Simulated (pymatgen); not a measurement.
# Site occupancy in a powder pattern: Ni for Cu in CuI

CuI (space group P6₃mc, No. 186), with a = 4.310 Å and c = 7.090 Å. Kinematic patterns for neutrons of 1.909 Å, with 50 % of the Cu atoms replaced at random by Ni. Each pattern is scaled to its strongest line.

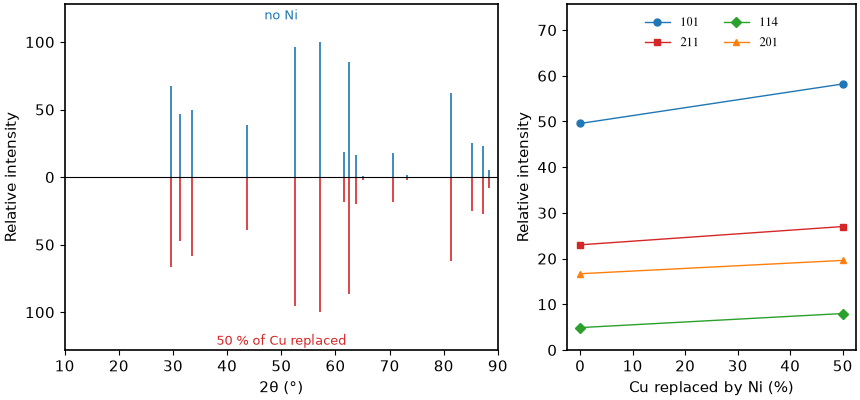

(101) at 33.60° changes most, from 50 % of the strongest line to 58 %. For neutrons Cu has a scattering length of 7.7 fm and Ni one of 10.3 fm, so the site's average goes to 9.0 fm. The cell was kept fixed, so the lines stay where they are; in a real solid solution the lattice constants would change too and shift them. This is not the usual form of CuI, which has the space group F4̄3m.

Values given without a source come from calculations.

Measured cost of the runs behind these results (pymatgen, neutron powder pattern, CuI): 2 runs, 2.3 to 2.4 s each, on 1 thread of Intel Xeon 6975P-C (Granite Rapids), shared host.
